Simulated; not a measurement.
# C₄H₉Al: single points with varied inputs

How do the results and run time of C₄H₉Al respond when the settings are drawn wide?

Computed with an electronic-structure code, Gaussian basis. Level: the settings change from run to run.

**1. The geometry**

An earlier PBE0-D4 in a triple-zeta def2 set relaxation fixed the geometry.

14 atoms, charge 0, spin multiplicity 1.

Atoms are counted from 1 here; the program's logs count them from 0.

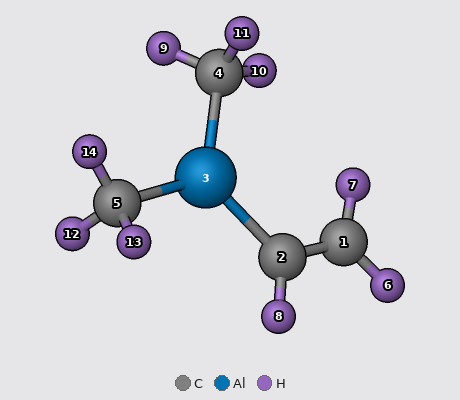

The structure; carbon grey, aluminium blue, hydrogen purple; atoms are numbered from 1 in the order of the file.

**2. revPBE/ANO-RCC-VTZP**

Set apart from the defaults: coordinates scaled by 1.05, the search for lower states set to off.

in.yaml reads:

```yaml
crystal:
  periodic: [false, false, false]
  atoms:
    - {symbol: C, position_ang: [-2.622448, -0.027927, -0.306616]}
    - {symbol: C, position_ang: [-1.431466, 0.312421, -0.964944]}
    - {symbol: Al, position_ang: [0.396649, 0.054740, -0.079697]}
    - {symbol: C, position_ang: [0.475415, -0.720440, 1.820735]}
    - {symbol: C, position_ang: [2.105414, 0.569941, -1.094930]}
    - {symbol: H, position_ang: [-3.656734, 0.111704, -0.774187]}
    - {symbol: H, position_ang: [-2.622956, -0.468262, 0.747918]}
    - {symbol: H, position_ang: [-1.546668, 0.748447, -2.018609]}
    - {symbol: H, position_ang: [1.342403, -1.466812, 1.931983]}
    - {symbol: H, position_ang: [-0.489898, -1.251439, 2.142005]}
    - {symbol: H, position_ang: [0.671128, 0.117673, 2.585474]}
    - {symbol: H, position_ang: [2.382691, -0.253801, -1.850485]}
    - {symbol: H, position_ang: [1.970710, 1.534781, -1.704174]}
    - {symbol: H, position_ang: [3.011900, 0.708208, -0.404444]}
basis:
  gaussian: {orbitals: ANO-RCC-VTZP}
hamiltonian: {xc: {name: revPBE}}
scf: {lower_state_search: off}
output: {forces: true}
```

The run is started by

```
> dft run in.yaml --threads 4 --pin off --events-out ev --progress --plain --max-ram 10444MiB
```

The program printed:

```text
Functional definition: revPBE
  name "revPBE"
  cite "Zhang & Yang, Phys. Rev. Lett. 80, 890 (1998) doi:10.1103/PhysRevLett.80.890"
  cite "Perdew, Burke & Ernzerhof, Phys. Rev. Lett. 77, 3865 (1996) doi:10.1103/PhysRevLett.77.3865"
  parameter kappa = 1.245
  parameter beta = 0.06672455060314922
  exchange = pbe_x(kappa = kappa, mu = beta*pi^2/3)
  correlation = pbe_c(beta = beta)
these checks for a lower state are left out or cut short: stability, starts, cluster_reference, orbital_swaps, neighbouring_geometries, increment
1734 factors; their error is unknown
mean field evaluation 1: about -10881.9590 eV, gradient 9.5e1 eV
mean field evaluation 2: about -10843.0846 eV, gradient 1.4e2 eV
mean field evaluation 4: about -10902.9096 eV, gradient 2.2e1 eV
mean field evaluation 8: about -10904.2573 eV, gradient 2.8e-1 eV
mean field evaluation 16: about -10904.2087 eV, gradient 3.8e-4 eV
mean field -10904.20874612 eV, -400.7222802817 hartree, gradient 8.6e-6 eV, S^2 0.000000; 0 other end points of the search recorded, 0 dependent functions left out
the calculation of the forces begins
reference -10904.20885307 eV, -400.7222842122 hartree; 23, 23 occupied and 257, 257 virtual orbitals, 1734 factors
Total energy: -10904.20885307 eV, -400.7222842122 hartree
Relativity: scalar
Atom 0 at    -2.622448    -0.027927    -0.306616 Å, force     0.914056     0.263262    -0.504976 eV/Å
Atom 1 at    -1.431466     0.312421    -0.964944 Å, force    -1.420655    -0.252573     0.450263 eV/Å
Atom 2 at     0.396649     0.054740    -0.079697 Å, force    -0.086582     0.001574    -0.016042 eV/Å
Atom 3 at     0.475415    -0.720440     1.820735 Å, force     0.085558    -0.160962     0.515020 eV/Å
Atom 4 at     2.105414     0.569941    -1.094930 Å, force     0.419848     0.090590    -0.313207 eV/Å
Atom 5 at    -3.656734     0.111704    -0.774187 Å, force     1.247828    -0.157945     0.538085 eV/Å
Atom 6 at    -2.622956    -0.468262     0.747918 Å, force     0.020413     0.543571    -1.301423 eV/Å
Atom 7 at    -1.546668     0.748447    -2.018609 Å, force     0.100483    -0.512614     1.226647 eV/Å
Atom 8 at     1.342403    -1.466812     1.931983 Å, force    -1.000596     0.852343    -0.119631 eV/Å
Atom 9 at    -0.489898    -1.251439     2.142005 Å, force     1.131373     0.614820    -0.369110 eV/Å
Atom 10 at     0.671128     0.117673     2.585474 Å, force    -0.224014    -0.961275    -0.861234 eV/Å
Atom 11 at     2.382691    -0.253801    -1.850485 Å, force    -0.304705     0.939788     0.854658 eV/Å
Atom 12 at     1.970710     1.534781    -1.704174 Å, force     0.164762    -1.105715     0.701072 eV/Å
Atom 13 at     3.011900     0.708208    -0.404444 Å, force    -1.047768    -0.154865    -0.800122 eV/Å
Dipole moment:    -0.003197    -0.000947     0.003183 e Å
Checks for a lower state left out: stability, starts, cluster_reference, orbital_swaps, neighbouring_geometries, increment
```

Run time: 5 s. Hardware: 4 threads of Arm Neoverse V2, shared host; peak memory 0.59 GiB.

Largest force 1.512 eV/Å, dipole 0.02 D.

**3. wPBEh/aug-pcseg-2**

Set apart from the defaults: atoms shaken by 0.15 Å.

in.yaml reads:

```yaml
crystal:
  periodic: [false, false, false]
  atoms:
    - {symbol: C, position_ang: [-2.454011, 0.085580, -0.252078]}
    - {symbol: C, position_ang: [-1.140323, 0.490121, -0.723401]}
    - {symbol: Al, position_ang: [0.494576, -0.207633, 0.116227]}
    - {symbol: C, position_ang: [0.151684, -0.690531, 1.767631]}
    - {symbol: C, position_ang: [1.771133, 0.248166, -0.763682]}
    - {symbol: H, position_ang: [-3.402504, 0.095411, -1.090529]}
    - {symbol: H, position_ang: [-2.438228, -0.393093, 0.615795]}
    - {symbol: H, position_ang: [-1.669778, 0.521295, -1.928972]}
    - {symbol: H, position_ang: [1.275953, -1.373074, 1.777095]}
    - {symbol: H, position_ang: [-0.538484, -1.100342, 1.971332]}
    - {symbol: H, position_ang: [0.456499, 0.226386, 2.318775]}
    - {symbol: H, position_ang: [2.415026, -0.415334, -1.908328]}
    - {symbol: H, position_ang: [1.936782, 1.311142, -1.452799]}
    - {symbol: H, position_ang: [2.864805, 0.568268, -0.394647]}
basis:
  gaussian: {orbitals: aug-pcseg-2}
hamiltonian: {xc: {name: wPBEh}}
```

The command is unchanged.

The program printed:

```text
Functional definition: wPBEh
  name "wPBEh"
  cite "Heyd, Scuseria & Ernzerhof, J. Chem. Phys. 118, 8207 (2003) doi:10.1063/1.1564060"
  cite "Krukau, Vydrov, Izmaylov & Scuseria, J. Chem. Phys. 125, 224106 (2006) doi:10.1063/1.2404663"
  cite "Heyd & Scuseria, J. Chem. Phys. 120, 7274 (2004) doi:10.1063/1.1668634"
  cite "Ernzerhof & Perdew, J. Chem. Phys. 109, 3313 (1998) doi:10.1063/1.476928"
  cite "Perdew, Burke & Ernzerhof, Phys. Rev. Lett. 77, 3865 (1996) doi:10.1103/PhysRevLett.77.3865"
  parent pbe
  parameter a = 0.25
  parameter omega = 0.11/bohr
  exchange = wpbe_x - a*pbe_x_sr(omega) + a*exact_x_sr(omega)
  correlation = pbe_c
1703 factors; their error is unknown
223 factors; integrals over basis functions are off by at most 2.0e-6 eV
mean field evaluation 1: about -10851.8963 eV, gradient 1.0e2 eV
mean field evaluation 2: about -10802.7706 eV, gradient 1.5e2 eV
mean field evaluation 4: about -10874.9088 eV, gradient 2.3e1 eV
mean field evaluation 8: about -10876.3133 eV, gradient 7.9e-2 eV
mean field evaluation 16: about -10876.3175 eV, gradient 1.1e-4 eV
mean field -10876.31746251 eV, -399.6972945145 hartree, gradient 5.3e-5 eV, S^2 0.000000; 0 other end points of the search recorded, 0 dependent functions left out
reference -10876.31754685 eV, -399.6972976139 hartree; 23, 23 occupied and 418, 418 virtual orbitals, 1703 factors
Total energy: -10876.31754685 eV, -399.6972976139 hartree
```

Wall time 7 s (4 threads of Arm Neoverse V2, shared host); peak memory 1.4 GiB.

**4. wPBEh/def2-TZVPP**

This run has density fitting with def2-universal-jkfit, high accuracy, the search for lower states set to off.

in.yaml reads:

```yaml
crystal:
  periodic: [false, false, false]
  atoms:
    - {symbol: C, position_ang: [-2.497569, -0.026597, -0.292015]}
    - {symbol: C, position_ang: [-1.363301, 0.297544, -0.918994]}
    - {symbol: Al, position_ang: [0.377761, 0.052134, -0.075902]}
    - {symbol: C, position_ang: [0.452776, -0.686133, 1.734033]}
    - {symbol: C, position_ang: [2.005156, 0.542801, -1.042791]}
    - {symbol: H, position_ang: [-3.482604, 0.106385, -0.737321]}
    - {symbol: H, position_ang: [-2.498054, -0.445964, 0.712303]}
    - {symbol: H, position_ang: [-1.473018, 0.712807, -1.922485]}
    - {symbol: H, position_ang: [1.278479, -1.396963, 1.839984]}
    - {symbol: H, position_ang: [-0.466569, -1.191847, 2.040004]}
    - {symbol: H, position_ang: [0.639170, 0.112070, 2.462356]}
    - {symbol: H, position_ang: [2.269230, -0.241715, -1.762367]}
    - {symbol: H, position_ang: [1.876866, 1.461696, -1.623023]}
    - {symbol: H, position_ang: [2.868477, 0.674484, -0.385184]}
basis:
  gaussian: {orbitals: def2-TZVPP, fitting: {mean_field: def2-universal-jkfit}}
hamiltonian: {xc: {name: wPBEh}}
accuracy: high
scf: {lower_state_search: off}
```

Launched as before.

The program printed:

```text
Functional definition: wPBEh
  name "wPBEh"
  cite "Heyd, Scuseria & Ernzerhof, J. Chem. Phys. 118, 8207 (2003) doi:10.1063/1.1564060"
  cite "Krukau, Vydrov, Izmaylov & Scuseria, J. Chem. Phys. 125, 224106 (2006) doi:10.1063/1.2404663"
  cite "Heyd & Scuseria, J. Chem. Phys. 120, 7274 (2004) doi:10.1063/1.1668634"
  cite "Ernzerhof & Perdew, J. Chem. Phys. 109, 3313 (1998) doi:10.1063/1.476928"
  cite "Perdew, Burke & Ernzerhof, Phys. Rev. Lett. 77, 3865 (1996) doi:10.1103/PhysRevLett.77.3865"
  parent pbe
  parameter a = 0.25
  parameter omega = 0.11/bohr
  exchange = wpbe_x - a*pbe_x_sr(omega) + a*exact_x_sr(omega)
  correlation = pbe_c
these checks for a lower state are left out or cut short: stability, starts, cluster_reference, orbital_swaps, neighbouring_geometries, increment
590 factors; integrals over basis functions are off by at most 9.5e-1 eV
590 factors; integrals over basis functions are off by at most 2.7e-10 eV
mean field evaluation 1: about -10867.7245 eV, gradient 8.8e1 eV
mean field evaluation 2: about -10858.2474 eV, gradient 1.0e2 eV
mean field evaluation 4: about -10885.5820 eV, gradient 5.3e0 eV
mean field evaluation 8: about -10885.6582 eV, gradient 1.4e-1 eV
mean field evaluation 16: about -10885.6583 eV, gradient 8.7e-6 eV
mean field -10885.65827394 eV, -400.0405630030 hartree, gradient 5.2e-8 eV, S^2 0.000000; 0 other end points of the search recorded, 0 dependent functions left out
reference -10885.65827858 eV, -400.0405631737 hartree; 23, 23 occupied and 269, 269 virtual orbitals, 590 factors
Total energy: -10885.65827858 eV, -400.0405631737 hartree
Checks for a lower state left out: stability, starts, cluster_reference, orbital_swaps, neighbouring_geometries, increment
```

Wall time 3.1 s (4 threads of Arm Neoverse V2, shared host); peak memory 0.66 GiB.

**5. PBE-QIDH/def2-mTZVPP**

Options: atoms shaken by 0.08 Å, high accuracy.

in.yaml reads:

```yaml
crystal:
  periodic: [false, false, false]
  atoms:
    - {symbol: C, position_ang: [-2.574769, -0.014032, -0.311689]}
    - {symbol: C, position_ang: [-1.300468, 0.274601, -1.000544]}
    - {symbol: Al, position_ang: [0.423697, 0.080433, -0.055899]}
    - {symbol: C, position_ang: [0.424682, -0.643783, 1.669472]}
    - {symbol: C, position_ang: [2.040609, 0.610906, -1.051978]}
    - {symbol: H, position_ang: [-3.608783, 0.036610, -0.632957]}
    - {symbol: H, position_ang: [-2.473599, -0.378063, 0.760401]}
    - {symbol: H, position_ang: [-1.610768, 0.700094, -1.910528]}
    - {symbol: H, position_ang: [1.272846, -1.503240, 1.934945]}
    - {symbol: H, position_ang: [-0.485513, -1.078309, 2.008137]}
    - {symbol: H, position_ang: [0.658320, 0.241199, 2.389046]}
    - {symbol: H, position_ang: [2.275033, -0.180633, -1.808128]}
    - {symbol: H, position_ang: [1.858508, 1.371552, -1.556129]}
    - {symbol: H, position_ang: [2.989033, 0.672390, -0.371251]}
basis:
  gaussian: {orbitals: def2-mTZVPP}
hamiltonian: {xc: {name: PBE-QIDH}}
accuracy: high
output: {forces: true}
```

The command is unchanged.

The program printed:

```text
Functional definition: PBE-QIDH
  name "PBE-QIDH"
  cite "Brémond, Sancho-García, Pérez-Jiménez & Adamo, J. Chem. Phys. 141, 031101 (2014) doi:10.1063/1.4890314"
  cite "Perdew, Burke & Ernzerhof, Phys. Rev. Lett. 77, 3865 (1996) doi:10.1103/PhysRevLett.77.3865"
  parameter a = 3^(-1/3)
  parameter c = 1/3
  exchange = (1 - a)*pbe_x + a*exact_x
  correlation = (1 - c)*pbe_c + c*(mp2_os + mp2_ss)
3285 factors; integrals over basis functions are off by at most 1.0e-7 eV
mean field evaluation 1: about -10866.1437 eV, gradient 4.8e1 eV
mean field evaluation 2: about -10866.2253 eV, gradient 4.8e1 eV
mean field evaluation 4: about -10871.5695 eV, gradient 3.3e0 eV
mean field evaluation 8: about -10871.6079 eV, gradient 1.7e-1 eV
mean field evaluation 16: about -10871.6080 eV, gradient 2.0e-4 eV
mean field -10871.60800336 eV, -399.5242250830 hartree, gradient 7.6e-8 eV, S^2 0.000000; 0 other end points of the search recorded, 0 dependent functions left out; unrestricted orbitals would lower it
9 core orbitals not correlated: weight in the atoms' cores, before any rotation towards them, 1.000 or more for the frozen orbitals, at most 0.000 for the correlated occupied ones
reference -10871.60800470 eV, -399.5242251321 hartree; 14, 14 occupied and 120, 120 virtual orbitals, 3285 factors
second order -20.17304194 eV of doubles, -0.00000000 eV of singles
the calculation of the forces begins
Total energy: -10878.33235201 eV, -399.7713403380 hartree
Atom 0 at    -2.574769    -0.014032    -0.311689 Å, force     5.146133    -0.140408     0.702869 eV/Å
Atom 1 at    -1.300468     0.274601    -1.000544 Å, force    -5.308895    -1.023015     3.411346 eV/Å
Atom 2 at     0.423697     0.080433    -0.055899 Å, force    -0.133751     0.249433    -1.888747 eV/Å
Atom 3 at     0.424682    -0.643783     1.669472 Å, force     3.202058    -0.998134     3.017777 eV/Å
Atom 4 at     2.040609     0.610906    -1.051978 Å, force     3.053833    -8.064941     5.354267 eV/Å
Atom 5 at    -3.608783     0.036610    -0.632957 Å, force     0.366591     0.339797    -0.605483 eV/Å
Atom 6 at    -2.473599    -0.378063     0.760401 Å, force    -0.321219     0.350183    -1.499890 eV/Å
Atom 7 at    -1.610768     0.700094    -1.910528 Å, force     0.547992     0.452704    -1.603264 eV/Å
Atom 8 at     1.272846    -1.503240     1.934945 Å, force    -2.129168     2.502002    -0.897899 eV/Å
Atom 9 at    -0.485513    -1.078309     2.008137 Å, force    -0.841229    -0.237616     0.253292 eV/Å
Atom 10 at     0.658320     0.241199     2.389046 Å, force    -0.323450    -1.576984    -1.035073 eV/Å
Atom 11 at     2.275033    -0.180633    -1.808128 Å, force    -0.186670     0.419456     0.696476 eV/Å
Atom 12 at     1.858508     1.371552    -1.556129 Å, force    -1.218105     7.501529    -4.458848 eV/Å
Atom 13 at     2.989033     0.672390    -0.371251 Å, force    -1.854119     0.225995    -1.446822 eV/Å
Dipole moment:    -0.023532     0.008139     0.104006 e Å
```

Run time: 16 s. Hardware: 4 threads of Arm Neoverse V2, shared host; peak memory 0.76 GiB.

Largest force 10.151 eV/Å, dipole 0.51 D.

**6. PBE0/cc-pVTZ**

This run has charge -1, multiplicity 2, relativity set to none, the search for lower states set to full.

in.yaml reads:

```yaml
crystal:
  periodic: [false, false, false]
  atoms:
    - {symbol: C, position_ang: [-2.497569, -0.026597, -0.292015]}
    - {symbol: C, position_ang: [-1.363301, 0.297544, -0.918994]}
    - {symbol: Al, position_ang: [0.377761, 0.052134, -0.075902]}
    - {symbol: C, position_ang: [0.452776, -0.686133, 1.734033]}
    - {symbol: C, position_ang: [2.005156, 0.542801, -1.042791]}
    - {symbol: H, position_ang: [-3.482604, 0.106385, -0.737321]}
    - {symbol: H, position_ang: [-2.498054, -0.445964, 0.712303]}
    - {symbol: H, position_ang: [-1.473018, 0.712807, -1.922485]}
    - {symbol: H, position_ang: [1.278479, -1.396963, 1.839984]}
    - {symbol: H, position_ang: [-0.466569, -1.191847, 2.040004]}
    - {symbol: H, position_ang: [0.639170, 0.112070, 2.462356]}
    - {symbol: H, position_ang: [2.269230, -0.241715, -1.762367]}
    - {symbol: H, position_ang: [1.876866, 1.461696, -1.623023]}
    - {symbol: H, position_ang: [2.868477, 0.674484, -0.385184]}
basis:
  gaussian: {orbitals: cc-pVTZ}
total_charge: -1
magnetization: {spin_polarized: true, initial_magnetization: 1}
hamiltonian: {xc: {name: PBE0}, pseudopotentials: {relativity: none}}
scf: {lower_state_search: full}
```

Same command.

The program printed:

```text
Functional definition: PBE0
  name "PBE0"
  cite "Adamo & Barone, J. Chem. Phys. 110, 6158 (1999) doi:10.1063/1.478522"
  cite "Perdew, Burke & Ernzerhof, Phys. Rev. Lett. 77, 3865 (1996) doi:10.1103/PhysRevLett.77.3865"
  parent pbe
  parameter a = 0.25
  parameter kappa = 0.804
  parameter beta = 0.06672455060314922
  exchange = (1 - a)*pbe_x(kappa = kappa, mu = beta*pi^2/3) + a*exact_x
  correlation = pbe_c(beta = beta)
1517 factors; their error is unknown
mean field evaluation 1: about -10870.7826 eV, gradient 5.1e1 eV
mean field evaluation 2: about -10842.8315 eV, gradient 7.8e1 eV
mean field evaluation 4: about -10883.9552 eV, gradient 5.3e0 eV
mean field evaluation 8: about -10884.2208 eV, gradient 2.3e-1 eV
mean field evaluation 16: about -10884.2274 eV, gradient 1.5e-3 eV
mean field evaluation 32: about -10865.6463 eV, gradient 4.4e1 eV
mean field evaluation 64: about -10820.4604 eV, gradient 1.1e2 eV
mean field evaluation 96: about -10884.2274 eV, gradient 4.9e-2 eV
mean field -10884.22740748 eV, -399.9879796305 hartree, gradient 6.1e-5 eV, S^2 0.763049; 4 other end points of the search recorded, 0 dependent functions left out
reference -10884.22745058 eV, -399.9879812143 hartree; 24, 23 occupied and 256, 257 virtual orbitals, 1517 factors
Total energy: -10884.22745058 eV, -399.9879812143 hartree
```

It took 17 s on 4 threads of Arm Neoverse V2, shared host; peak memory 1.3 GiB.

⟨S²⟩ 0.763.

**7. r2SCAN/6-31++G****

Options: D3(BJ) with three-body dispersion, high accuracy.

in.yaml, as its differences from that of step 6:

```diff
@@ -18,6 +18,5 @@
 basis:
-  gaussian: {orbitals: cc-pVTZ}
-total_charge: -1
-magnetization: {spin_polarized: true, initial_magnetization: 1}
-hamiltonian: {xc: {name: PBE0}, pseudopotentials: {relativity: none}}
-scf: {lower_state_search: full}
+  gaussian: {orbitals: "6-31++G**"}
+hamiltonian: {xc: {name: r2SCAN}, dispersion: d3bjatm}
+accuracy: high
+output: {forces: true}
```

The command is unchanged.

The program printed:

```text
Functional definition: r2SCAN
  name "r2SCAN"
  cite "Furness, Kaplan, Ning, Perdew & Sun, J. Phys. Chem. Lett. 11, 8208 (2020) doi:10.1021/acs.jpclett.0c02405"
  cite "Furness, Kaplan, Ning, Perdew & Sun, J. Phys. Chem. Lett. 11, 9248 (2020) doi:10.1021/acs.jpclett.0c03077"
  parent r2scan
  parameter k0 = 0.174
  parameter k1 = 0.065
  parameter a1 = 4.9479
  exchange = r2scan_x(k0 = k0, k1 = k1, a1 = a1)
  correlation = r2scan_c
3381 factors; integrals over basis functions are off by at most 1.5e-8 eV
mean field evaluation 1: about -10864.1707 eV, gradient 9.8e1 eV
mean field evaluation 2: about -10845.9679 eV, gradient 1.2e2 eV
mean field evaluation 4: about -10887.7095 eV, gradient 9.3e0 eV
mean field evaluation 8: about -10887.9460 eV, gradient 2.1e-1 eV
mean field evaluation 16: about -10887.9460 eV, gradient 5.9e-6 eV
mean field -10887.94603423 eV, -400.1246366430 hartree, gradient 2.8e-8 eV, S^2 0.000000; 0 other end points of the search recorded, 0 dependent functions left out
the calculation of the forces begins
reference -10887.94603651 eV, -400.1246367268 hartree; 23, 23 occupied and 130, 130 virtual orbitals, 3381 factors
Total energy: -10888.02454556 eV, -400.1275218813 hartree
Atom 0 at    -2.497569    -0.026597    -0.292015 Å, force    -0.513384    -0.129600     0.244619 eV/Å
Atom 1 at    -1.363301     0.297544    -0.918994 Å, force     0.543210     0.136858    -0.246539 eV/Å
Atom 2 at     0.377761     0.052134    -0.075902 Å, force     0.036801     0.002176    -0.006188 eV/Å
Atom 3 at     0.452776    -0.686133     1.734033 Å, force    -0.014496     0.011559    -0.044964 eV/Å
Atom 4 at     2.005156     0.542801    -1.042791 Å, force    -0.041173    -0.009920     0.031430 eV/Å
Atom 5 at    -3.482604     0.106385    -0.737321 Å, force    -0.129023     0.010143    -0.038105 eV/Å
Atom 6 at    -2.498054    -0.445964     0.712303 Å, force    -0.012296    -0.048757     0.109190 eV/Å
Atom 7 at    -1.473018     0.712807    -1.922485 Å, force    -0.031122     0.046437    -0.122493 eV/Å
Atom 8 at     1.278479    -1.396963     1.839984 Å, force     0.068584    -0.059865     0.030665 eV/Å
Atom 9 at    -0.466569    -1.191847     2.040004 Å, force    -0.070517    -0.048616     0.055182 eV/Å
Atom 10 at     0.639170     0.112070     2.462356 Å, force     0.016911     0.048169     0.081756 eV/Å
Atom 11 at     2.269230    -0.241715    -1.762367 Å, force     0.043721    -0.051753    -0.071460 eV/Å
Atom 12 at     1.876866     1.461696    -1.623023 Å, force     0.008953     0.078443    -0.065550 eV/Å
Atom 13 at     2.868477     0.674484    -0.385184 Å, force     0.093831     0.014728     0.042458 eV/Å
Dipole moment:    -0.011934    -0.002360     0.005129 e Å
```

Wall time 9.5 s (4 threads of Arm Neoverse V2, shared host); peak memory 0.72 GiB.

Largest force 0.612 eV/Å, dipole 0.06 D.

(Part 1 of 2 ends here.)
